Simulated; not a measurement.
## Run report: C2H5ClF2Si, molecular dynamics

The run: molecular dynamics of C2H5ClF2Si. Method and program: UKS revPBE/def2-SVP.

The geometry comes from this level: PBE0-D4/def2-TZVP.

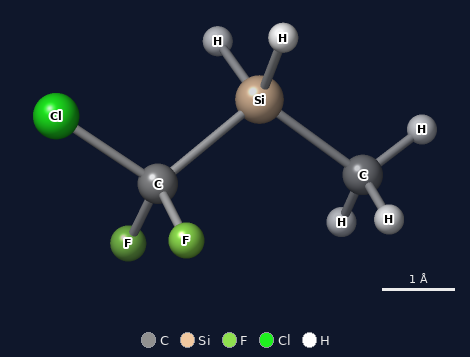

**Figure 1.** The starting structure (ball-and-stick view, seen at a tilt). Bond lengths as drawn: C–Cl 1.78 Å, C–F 1.35 Å, C–H 1.09 Å, C–Si 1.86 to 1.93 Å and H–Si 1.48 Å.

### Input
```yaml
crystal:
  periodic: [false, false, false]
  atoms:
    - {symbol: C, position_ang: [0.355735, -1.487527, -0.592409]}
    - {symbol: Si, position_ang: [0.652105, 0.035684, 0.433949]}
    - {symbol: C, position_ang: [-0.823846, 1.246871, 0.165110]}
    - {symbol: F, position_ang: [-2.000464, 0.690182, 0.523735]}
    - {symbol: F, position_ang: [-0.950255, 1.602527, -1.131222]}
    - {symbol: Cl, position_ang: [-0.605678, 2.733798, 1.123271]}
    - {symbol: H, position_ang: [-0.572679, -1.979072, -0.294439]}
    - {symbol: H, position_ang: [0.286628, -1.231750, -1.651729]}
    - {symbol: H, position_ang: [1.174751, -2.199490, -0.465894]}
    - {symbol: H, position_ang: [1.866123, 0.779660, 0.021692]}
    - {symbol: H, position_ang: [0.682879, -0.248081, 1.888536]}
basis:
  gaussian: {orbitals: def2-SVP}
magnetization: {spin_polarized: true, initial_magnetization: 0}
hamiltonian: {xc: {name: revPBE}}
md: {timestep: 1 fs, n_steps: 50, ensemble: nvt_langevin, temperature: 1000, initial_velocities: maxwell_boltzmann, friction: 0.01, seed: 967}
```

Launch command:
```bash
dft run in.yaml --threads 4 --pin off --events-out ev --progress --plain --max-ram 10444MiB
```

### Output
```
Functional definition: revPBE
  name "revPBE"
  cite "Zhang & Yang, Phys. Rev. Lett. 80, 890 (1998) doi:10.1103/PhysRevLett.80.890"
  cite "Perdew, Burke & Ernzerhof, Phys. Rev. Lett. 77, 3865 (1996) doi:10.1103/PhysRevLett.77.3865"
  parameter kappa = 1.245
  parameter beta = 0.06672455060314922
  exchange = pbe_x(kappa = kappa, mu = beta*pi^2/3)
  correlation = pbe_c(beta = beta)
1293 factors; their error is unknown
mean field evaluation 1: about -27964.1099 eV, gradient 3.9e1 eV
mean field evaluation 2: about -27954.8272 eV, gradient 5.6e1 eV
mean field evaluation 4: about -27970.9291 eV, gradient 3.8e0 eV
mean field evaluation 8: about -27970.9862 eV, gradient 1.0e-1 eV
mean field evaluation 16: about -27970.8988 eV, gradient 4.2e-5 eV
mean field -27970.89883682 eV, -1027.9115728970 hartree, gradient 4.2e-5 eV, S^2 0.000000; 0 other end points of the search recorded, 0 dependent functions left out
the calculation of the forces begins
reference -27970.89887711 eV, -1027.9115743777 hartree; 33, 33 occupied and 84, 84 virtual orbitals, 1293 factors
md step     0: t =     0.00 fs  T =   909.1 K  F+E_penalty+E_count = -27970.89883682 eV  E_kin = 1.292600 eV  (29 SCF iters)
these checks for a lower state are left out or cut short: starts, cluster_reference, orbital_swaps, neighbouring_geometries, increment
1293 factors; their error is unknown
mean field -27970.83308508 eV, -1027.9091565650 hartree, gradient 1.5e-5 eV, S^2 0.000000; 0 other end points of the search recorded, 0 dependent functions left out
the calculation of the forces begins
reference -27970.83312522 eV, -1027.9091580402 hartree; 33, 33 occupied and 84, 84 virtual orbitals, 1293 factors
md step     1: t =     1.00 fs  T =   808.6 K  F+E_penalty+E_count = -27970.83308508 eV  E_kin = 1.149725 eV  (30 SCF iters)
[... from here on the SCF iterations and repeated set-up lines of each step are left out, up to the last step ...]
md step     2: t =     2.00 fs  T =   713.7 K  F+E_penalty+E_count = -27970.70028236 eV  E_kin = 1.014725 eV  (30 SCF iters)
md step     3: t =     3.00 fs  T =   679.1 K  F+E_penalty+E_count = -27970.58821912 eV  E_kin = 0.965517 eV  (30 SCF iters)
md step     4: t =     4.00 fs  T =   600.8 K  F+E_penalty+E_count = -27970.49186704 eV  E_kin = 0.854319 eV  (30 SCF iters)
md step     5: t =     5.00 fs  T =   600.0 K  F+E_penalty+E_count = -27970.39710057 eV  E_kin = 0.853068 eV  (30 SCF iters)
md step     6: t =     6.00 fs  T =   579.4 K  F+E_penalty+E_count = -27970.30016758 eV  E_kin = 0.823813 eV  (31 SCF iters)
md step     7: t =     7.00 fs  T =   492.6 K  F+E_penalty+E_count = -27970.20564645 eV  E_kin = 0.700423 eV  (30 SCF iters)
md step     8: t =     8.00 fs  T =   402.7 K  F+E_penalty+E_count = -27970.15104066 eV  E_kin = 0.572625 eV  (31 SCF iters)
md step     9: t =     9.00 fs  T =   395.4 K  F+E_penalty+E_count = -27970.13633874 eV  E_kin = 0.562136 eV  (31 SCF iters)
md step    10: t =    10.00 fs  T =   396.3 K  F+E_penalty+E_count = -27970.11063005 eV  E_kin = 0.563496 eV  (31 SCF iters)
md step    11: t =    11.00 fs  T =   316.2 K  F+E_penalty+E_count = -27970.06080375 eV  E_kin = 0.449585 eV  (31 SCF iters)
md step    12: t =    12.00 fs  T =   311.7 K  F+E_penalty+E_count = -27970.05342055 eV  E_kin = 0.443149 eV  (31 SCF iters)
md step    13: t =    13.00 fs  T =   426.1 K  F+E_penalty+E_count = -27970.14040726 eV  E_kin = 0.605882 eV  (32 SCF iters)
md step    14: t =    14.00 fs  T =   470.3 K  F+E_penalty+E_count = -27970.22287402 eV  E_kin = 0.668700 eV  (31 SCF iters)
md step    15: t =    15.00 fs  T =   438.6 K  F+E_penalty+E_count = -27970.21792380 eV  E_kin = 0.623571 eV  (30 SCF iters)
md step    16: t =    16.00 fs  T =   468.4 K  F+E_penalty+E_count = -27970.18086103 eV  E_kin = 0.666066 eV  (30 SCF iters)
md step    17: t =    17.00 fs  T =   444.9 K  F+E_penalty+E_count = -27970.17439488 eV  E_kin = 0.632521 eV  (31 SCF iters)
md step    18: t =    18.00 fs  T =   540.0 K  F+E_penalty+E_count = -27970.21930153 eV  E_kin = 0.767816 eV  (32 SCF iters)
md step    19: t =    19.00 fs  T =   599.3 K  F+E_penalty+E_count = -27970.30609940 eV  E_kin = 0.852164 eV  (32 SCF iters)
md step    20: t =    20.00 fs  T =   666.7 K  F+E_penalty+E_count = -27970.37975981 eV  E_kin = 0.947908 eV  (31 SCF iters)
md step    21: t =    21.00 fs  T =   733.5 K  F+E_penalty+E_count = -27970.39301156 eV  E_kin = 1.042936 eV  (32 SCF iters)
md step    22: t =    22.00 fs  T =   679.9 K  F+E_penalty+E_count = -27970.36730637 eV  E_kin = 0.966753 eV  (31 SCF iters)
md step    23: t =    23.00 fs  T =   715.0 K  F+E_penalty+E_count = -27970.35482729 eV  E_kin = 1.016649 eV  (32 SCF iters)
md step    24: t =    24.00 fs  T =   772.5 K  F+E_penalty+E_count = -27970.38160040 eV  E_kin = 1.098396 eV  (32 SCF iters)
md step    25: t =    25.00 fs  T =   761.9 K  F+E_penalty+E_count = -27970.41829819 eV  E_kin = 1.083346 eV  (30 SCF iters)
md step    26: t =    26.00 fs  T =   734.1 K  F+E_penalty+E_count = -27970.42746591 eV  E_kin = 1.043727 eV  (31 SCF iters)
md step    27: t =    27.00 fs  T =   672.5 K  F+E_penalty+E_count = -27970.39667946 eV  E_kin = 0.956237 eV  (31 SCF iters)
md step    28: t =    28.00 fs  T =   648.9 K  F+E_penalty+E_count = -27970.36461947 eV  E_kin = 0.922653 eV  (31 SCF iters)
md step    29: t =    29.00 fs  T =   623.9 K  F+E_penalty+E_count = -27970.36314131 eV  E_kin = 0.887069 eV  (32 SCF iters)
md step    30: t =    30.00 fs  T =   644.4 K  F+E_penalty+E_count = -27970.36328698 eV  E_kin = 0.916252 eV  (31 SCF iters)
md step    31: t =    31.00 fs  T =   678.9 K  F+E_penalty+E_count = -27970.32933445 eV  E_kin = 0.965352 eV  (31 SCF iters)
md step    32: t =    32.00 fs  T =   626.0 K  F+E_penalty+E_count = -27970.28308130 eV  E_kin = 0.890115 eV  (32 SCF iters)
md step    33: t =    33.00 fs  T =   604.1 K  F+E_penalty+E_count = -27970.23079720 eV  E_kin = 0.858936 eV  (32 SCF iters)
md step    34: t =    34.00 fs  T =   471.8 K  F+E_penalty+E_count = -27970.16939127 eV  E_kin = 0.670879 eV  (32 SCF iters)
md step    35: t =    35.00 fs  T =   433.2 K  F+E_penalty+E_count = -27970.13260808 eV  E_kin = 0.615888 eV  (32 SCF iters)
md step    36: t =    36.00 fs  T =   491.2 K  F+E_penalty+E_count = -27970.15373207 eV  E_kin = 0.698433 eV  (33 SCF iters)
md step    37: t =    37.00 fs  T =   441.5 K  F+E_penalty+E_count = -27970.19577327 eV  E_kin = 0.627693 eV  (33 SCF iters)
md step    38: t =    38.00 fs  T =   418.3 K  F+E_penalty+E_count = -27970.21568779 eV  E_kin = 0.594743 eV  (31 SCF iters)
md step    39: t =    39.00 fs  T =   449.6 K  F+E_penalty+E_count = -27970.21565680 eV  E_kin = 0.639335 eV  (32 SCF iters)
md step    40: t =    40.00 fs  T =   421.9 K  F+E_penalty+E_count = -27970.20567875 eV  E_kin = 0.599847 eV  (32 SCF iters)
md step    41: t =    41.00 fs  T =   382.8 K  F+E_penalty+E_count = -27970.22133886 eV  E_kin = 0.544239 eV  (32 SCF iters)
md step    42: t =    42.00 fs  T =   467.8 K  F+E_penalty+E_count = -27970.29038926 eV  E_kin = 0.665107 eV  (32 SCF iters)
md step    43: t =    43.00 fs  T =   571.0 K  F+E_penalty+E_count = -27970.41011008 eV  E_kin = 0.811909 eV  (31 SCF iters)
md step    44: t =    44.00 fs  T =   575.6 K  F+E_penalty+E_count = -27970.50063044 eV  E_kin = 0.818424 eV  (32 SCF iters)
md step    45: t =    45.00 fs  T =   574.7 K  F+E_penalty+E_count = -27970.50662976 eV  E_kin = 0.817118 eV  (32 SCF iters)
md step    46: t =    46.00 fs  T =   609.1 K  F+E_penalty+E_count = -27970.46688209 eV  E_kin = 0.866026 eV  (32 SCF iters)
md step    47: t =    47.00 fs  T =   647.9 K  F+E_penalty+E_count = -27970.45904861 eV  E_kin = 0.921192 eV  (32 SCF iters)
md step    48: t =    48.00 fs  T =   710.0 K  F+E_penalty+E_count = -27970.49786520 eV  E_kin = 1.009560 eV  (31 SCF iters)
md step    49: t =    49.00 fs  T =   836.2 K  F+E_penalty+E_count = -27970.52442295 eV  E_kin = 1.188897 eV  (30 SCF iters)
these checks for a lower state are left out or cut short: starts, cluster_reference, orbital_swaps, neighbouring_geometries, increment
1293 factors; their error is unknown
mean field -27970.47885319 eV, -1027.8961387833 hartree, gradient 1.5e-5 eV, S^2 0.000000; 0 other end points of the search recorded, 0 dependent functions left out
the calculation of the forces begins
reference -27970.47889300 eV, -1027.8961402463 hartree; 33, 33 occupied and 84, 84 virtual orbitals, 1293 factors
1293 factors; their error is unknown
mean field evaluation 416: about -27970.5665 eV, gradient 1.5e-1 eV
mean field -27970.47885319 eV, -1027.8961387833 hartree, gradient 1.5e-5 eV, S^2 0.000000; 1 other end points of the search recorded, 0 dependent functions left out
the calculation of the forces begins
reference -27970.47889300 eV, -1027.8961402463 hartree; 33, 33 occupied and 84, 84 virtual orbitals, 1293 factors
md step    50: t =    50.00 fs  T =   793.1 K  F+E_penalty+E_count = -27970.47885319 eV  E_kin = 1.127719 eV  (32 SCF iters)
```

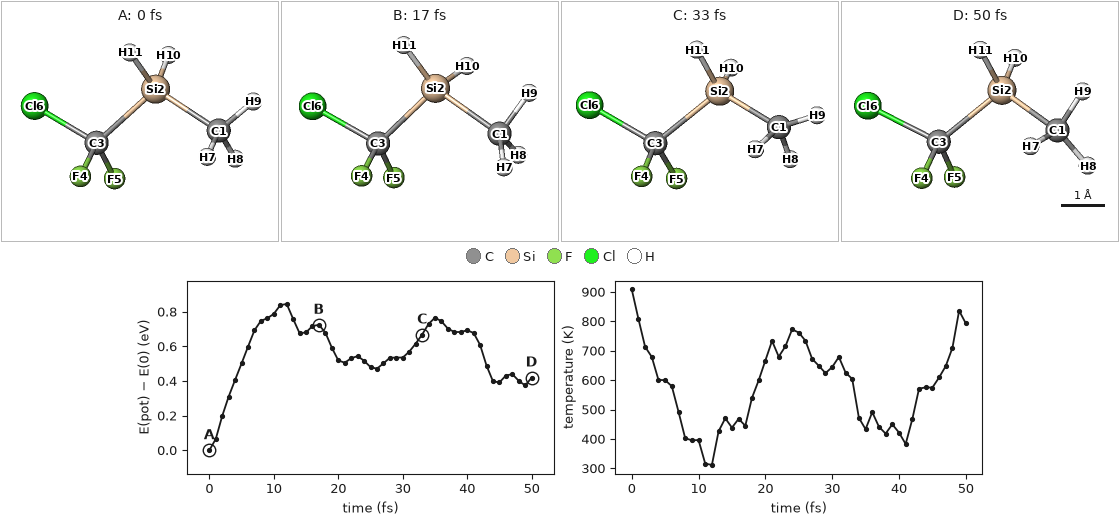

**Figure 2.** Frames of the molecular dynamics (ball-and-stick, seen at a tilt) above the curves, on which the letters mark them. The trajectory kept here has 51 frames over 50 fs. The temperature starts at 909 K, ranges from 312 to 909 K and averages 588 K over the second half. The potential energy ends 0.420 eV above its first value. After an unweighted best fit of the last frame on the first, the root-mean-square displacement is 0.26 Å, and H8 has moved furthest (0.48 Å).

```
Total energy: -27970.47889300 eV, -1027.8961402463 hartree
Atom 0 at     0.158594    -1.711796    -0.528582 Å, force    -0.285283    -0.628718     0.124403 eV/Å
Atom 1 at     0.739535    -0.097260     0.209546 Å, force    -0.602149     0.629500    -0.235630 eV/Å
Atom 2 at    -0.716913     1.191784     0.169205 Å, force    -1.394280     0.786168     1.026875 eV/Å
Atom 3 at    -1.966848     0.687599     0.517600 Å, force     0.932788    -0.219361     0.094669 eV/Å
Atom 4 at    -0.874881     1.642311    -1.077443 Å, force     0.184824     0.482600    -0.915245 eV/Å
Atom 5 at    -0.522921     2.735854     1.313036 Å, force     0.268368    -0.943758    -0.612810 eV/Å
Atom 6 at    -0.738709    -1.931129     0.141114 Å, force     0.735366    -0.186335    -0.589787 eV/Å
Atom 7 at    -0.100757    -1.970104    -1.598915 Å, force     0.315749     0.579181     0.698738 eV/Å
Atom 8 at     1.040193    -2.319021    -0.183988 Å, force    -0.587088    -0.400085    -0.251180 eV/Å
Atom 9 at     1.949816     0.617667    -0.250189 Å, force     0.258799     0.092264    -0.428055 eV/Å
Atom 10 at     0.946303    -0.443828     1.598086 Å, force     0.172905    -0.191455     1.088022 eV/Å
Dipole moment:     0.296337    -0.565311    -0.194754 e Å
```

### Trajectory as extended XYZ (Å, eV, eV/Å), 9 of the 51 frames kept, from step=0 to step=50
```
11
Properties=species:S:1:pos:R:3:forces:R:3 step=0 time_fs=0.0 energy=-27970.89884 temperature=909.1
C     0.3557   -1.4875   -0.5924    0.0783   0.0204   0.0608
Si    0.6521    0.0357    0.4339    0.0284   0.1374   0.0937
C    -0.8238    1.2469    0.1651    0.1918  -0.1405   0.0443
F    -2.0005    0.6902    0.5237   -0.7413  -0.4847   0.3056
F    -0.9503    1.6025   -1.1312    0.0344   0.1892  -0.9170
Cl   -0.6057    2.7338    1.1233    0.1558   0.7740   0.5254
H    -0.5727   -1.9791   -0.2944   -0.4860  -0.2575   0.1473
H     0.2866   -1.2317   -1.6517   -0.0424   0.1282  -0.5531
H     1.1748   -2.1995   -0.4659    0.4156  -0.3942   0.0461
H     1.8661    0.7797    0.0217    0.3219   0.1348  -0.0962
H     0.6829   -0.2481    1.8885    0.0434  -0.1071   0.3430
11
Properties=species:S:1:pos:R:3:forces:R:3 step=6 time_fs=6.0 energy=-27970.30017 temperature=579.4
C     0.2477   -1.5241   -0.6225    1.1251  -1.7463   1.5189
Si    0.6591    0.0466    0.4262    0.0764  -0.8216  -0.6007
C    -0.8217    1.2174    0.1994    0.4837   1.6904  -1.6284
F    -1.9764    0.6870    0.5403   -1.3871  -0.9588   0.5520
F    -0.9664    1.6301   -1.1439    0.2830  -0.5363   0.5027
Cl   -0.6005    2.7344    1.1221    0.1975   0.7000   0.6111
H    -0.5049   -2.3897   -0.3322    0.4923   2.0987  -0.7403
H     0.3793   -1.2481   -1.7112   -0.3681  -0.5611   0.6569
H     1.1779   -2.1055   -0.2625   -0.3268   0.4233  -0.9567
H     1.9621    0.6028   -0.1365   -0.4593   0.0199   0.0236
H     0.8607   -0.0772    1.9046   -0.1168  -0.3082   0.0611
11
Properties=species:S:1:pos:R:3:forces:R:3 step=12 time_fs=12.0 energy=-27970.05342 temperature=311.7
C     0.1823   -1.5965   -0.5963    3.4919   3.4513   0.2442
Si    0.6621    0.0526    0.4102   -0.5015  -1.3198  -0.2925
C    -0.8137    1.2216    0.1741   -0.0070   1.7022  -0.9413
F    -1.9724    0.6775    0.5528   -0.7020  -0.6245   0.1769
F    -0.9627    1.6473   -1.1426    0.0772  -0.5266   0.2762
Cl   -0.5966    2.7433    1.1317    0.1845   0.4727   0.4276
H    -0.4623   -2.3887   -0.4971   -2.5874  -1.9290   0.7732
H     0.3553   -1.3387   -1.6663   -0.2596   0.0516   0.1468
H     1.1626   -1.9708   -0.2767    0.7142  -1.0213  -0.2611
H     1.9260    0.4465   -0.3244   -0.2780   0.2146   0.1640
H     0.9175    0.1043    1.9346   -0.1323  -0.4713  -0.7140
11
Properties=species:S:1:pos:R:3:forces:R:3 step=19 time_fs=19.0 energy=-27970.30610 temperature=599.3
C     0.2074   -1.6540   -0.5374    0.3601   0.4427  -0.0881
Si    0.6708    0.0498    0.3896   -1.1298  -1.5252  -1.3963
C    -0.7982    1.2682    0.1118   -0.4905  -0.3643   2.4730
F    -1.9893    0.6694    0.5879    0.7934   0.3464  -0.8151
F    -0.9374    1.6595   -1.1260   -0.6382   0.3430  -1.7237
Cl   -0.5879    2.7639    1.1693    0.1318   0.1251  -0.0469
H    -0.7422   -2.3330   -0.4905    1.5706   1.0406   0.5695
H     0.2719   -1.2982   -1.5938   -0.2472   0.0048  -0.0029
H     1.2218   -2.1482   -0.4405   -0.8908  -0.5397   0.1102
H     1.8198    0.4426   -0.4772    0.2599   0.3388   0.1944
H     0.9009    0.0829    1.8278    0.2806  -0.2121   0.7259
11
Properties=species:S:1:pos:R:3:forces:R:3 step=25 time_fs=25.0 energy=-27970.41830 temperature=761.9
C     0.2562   -1.6584   -0.4878    0.7289   1.1704  -1.0663
Si    0.6559    0.0366    0.3415    0.6903  -0.8978   0.8624
C    -0.7890    1.3187    0.0972   -0.5979  -1.5118   3.0521
F    -1.9896    0.6596    0.6041    1.1411   0.9148  -1.1971
F    -0.9137    1.6750   -1.1490   -0.8593   0.6469  -1.4343
Cl   -0.5775    2.7792    1.2131    0.0184  -0.2060  -0.5588
H    -0.7318   -2.0411   -0.2567   -0.5476  -0.5229   0.3997
H     0.1704   -1.2325   -1.5251   -0.1228  -0.4465  -0.0038
H     1.0560   -2.4512   -0.5848   -0.4773   0.5625   0.5274
H     1.7633    0.5807   -0.5497    0.0283   0.0846   0.5517
H     0.9065   -0.0599    1.8945   -0.0021   0.2056  -1.1331
11
Properties=species:S:1:pos:R:3:forces:R:3 step=31 time_fs=31.0 energy=-27970.32933 temperature=678.9
C     0.2923   -1.6442   -0.4718   -2.3970   0.0451   0.5204
Si    0.6719    0.0016    0.2971    0.8518   0.6907  -0.1528
C    -0.8110    1.3062    0.1694    0.0505  -0.8647  -0.2097
F    -1.9768    0.6663    0.5953    0.3934   0.8356  -0.7591
F    -0.9024    1.6907   -1.1813   -0.5575  -0.1376   1.4604
Cl   -0.5659    2.7866    1.2510   -0.0963  -0.5669  -0.6835
H    -0.7346   -1.9089   -0.0047    0.9280   0.2615  -0.7134
H     0.1090   -1.2821   -1.4756   -0.5601  -0.2169  -1.2310
H     0.7952   -2.6087   -0.5648    0.9599  -0.0049   0.3997
H     1.7373    0.7885   -0.4267    0.1309  -0.2113   0.1529
H     0.9296   -0.2126    1.7000    0.2964   0.1695   1.2160
11
Properties=species:S:1:pos:R:3:forces:R:3 step=38 time_fs=38.0 energy=-27970.21569 temperature=418.3
C     0.2609   -1.6481   -0.4868   -1.6087  -1.5982  -1.2021
Si    0.6943   -0.0455    0.2484    0.9263   1.1913   2.4693
C    -0.8144    1.2377    0.2477    1.5344   1.0009  -2.1816
F    -1.9613    0.6932    0.5582   -1.4814  -0.3153   0.2632
F    -0.8895    1.6807   -1.1793   -0.1394  -0.5431   2.2057
Cl   -0.5525    2.7692    1.2895   -0.0564  -0.8808  -0.6264
H    -0.6988   -1.8137    0.0947    0.2176  -0.0967  -0.4951
H    -0.0657   -1.4091   -1.5509    0.1909  -0.6110   0.6006
H     0.7612   -2.6860   -0.4302    0.0479   1.6293  -0.0318
H     1.7513    0.8436   -0.2768    0.4528  -0.0517  -0.3406
H     0.9707   -0.3215    1.7555   -0.0839   0.2753  -0.6611
11
Properties=species:S:1:pos:R:3:forces:R:3 step=44 time_fs=44.0 energy=-27970.50063 temperature=575.6
C     0.2143   -1.6814   -0.5120   -1.4924   0.5567  -0.0470
Si    0.7087   -0.0681    0.2256    0.8115   1.2929   1.2159
C    -0.7662    1.2028    0.2360   -0.0327   1.5888  -1.8399
F    -1.9561    0.6912    0.5299   -0.6561  -0.4280   0.3907
F    -0.8909    1.6662   -1.1435    0.2683  -0.4382   1.6777
Cl   -0.5450    2.7491    1.3060    0.1157  -0.9890  -0.6199
H    -0.7325   -1.7964    0.0675    0.1961  -0.5853   0.2939
H    -0.2079   -1.6508   -1.5234    0.5282  -0.1003  -0.6430
H     0.9217   -2.4785   -0.2941    0.2388  -0.5347  -0.0781
H     1.8325    0.8178   -0.2670   -0.0486  -0.3981  -0.1656
H     0.9468   -0.3509    1.6977    0.0712   0.0354  -0.1847
11
Properties=species:S:1:pos:R:3:forces:R:3 step=50 time_fs=50.0 energy=-27970.47885 temperature=793.1
C     0.1586   -1.7118   -0.5286   -0.2853  -0.6287   0.1244
Si    0.7395   -0.0973    0.2095   -0.6021   0.6295  -0.2356
C    -0.7169    1.1918    0.1692   -1.3943   0.7862   1.0269
F    -1.9668    0.6876    0.5176    0.9328  -0.2194   0.0947
F    -0.8749    1.6423   -1.0774    0.1848   0.4826  -0.9152
Cl   -0.5229    2.7359    1.3130    0.2684  -0.9438  -0.6128
H    -0.7387   -1.9311    0.1411    0.7354  -0.1863  -0.5898
H    -0.1008   -1.9701   -1.5989    0.3157   0.5792   0.6987
H     1.0402   -2.3190   -0.1840   -0.5871  -0.4001  -0.2512
H     1.9498    0.6177   -0.2502    0.2588   0.0923  -0.4281
H     0.9463   -0.4438    1.5981    0.1729  -0.1915   1.0880
```

### Key numbers

```json
{"quantity": "outcome", "value": "finished"}
{"quantity": "mean temperature over the second half", "value": "588 K"}
{"quantity": "trajectory", "value": "50 steps, 50 fs"}
{"quantity": "ensemble", "value": "nvt_langevin"}
{"quantity": "temperature in the input", "value": "1000 K"}
{"quantity": "time step", "value": "1 fs"}
{"quantity": "potential energy (last step)", "value": "−27970.4789 eV"}
{"quantity": "SCF solution under orbital rotations (last step)", "value": "stable"}
{"quantity": "largest force (length of the vector) (last step)", "value": "1.902 eV/Å"}
{"quantity": "dipole moment (last step)", "value": "3.21 D"}
{"quantity": "hardware", "value": "4 threads of AMD EPYC, 23 GiB of memory available, shared host"}
{"quantity": "wall time", "value": "87 s (CPU time 5.4 min)"}
{"quantity": "peak memory", "value": "0.21 GiB"}
```

So short a trajectory is not equilibrated. The logged temperature at the start can lie below the typed one, since it is counted over all degrees of freedom. The temperature stays far from the 1000 K of the thermostat over the second half: the run isn't equilibrated.
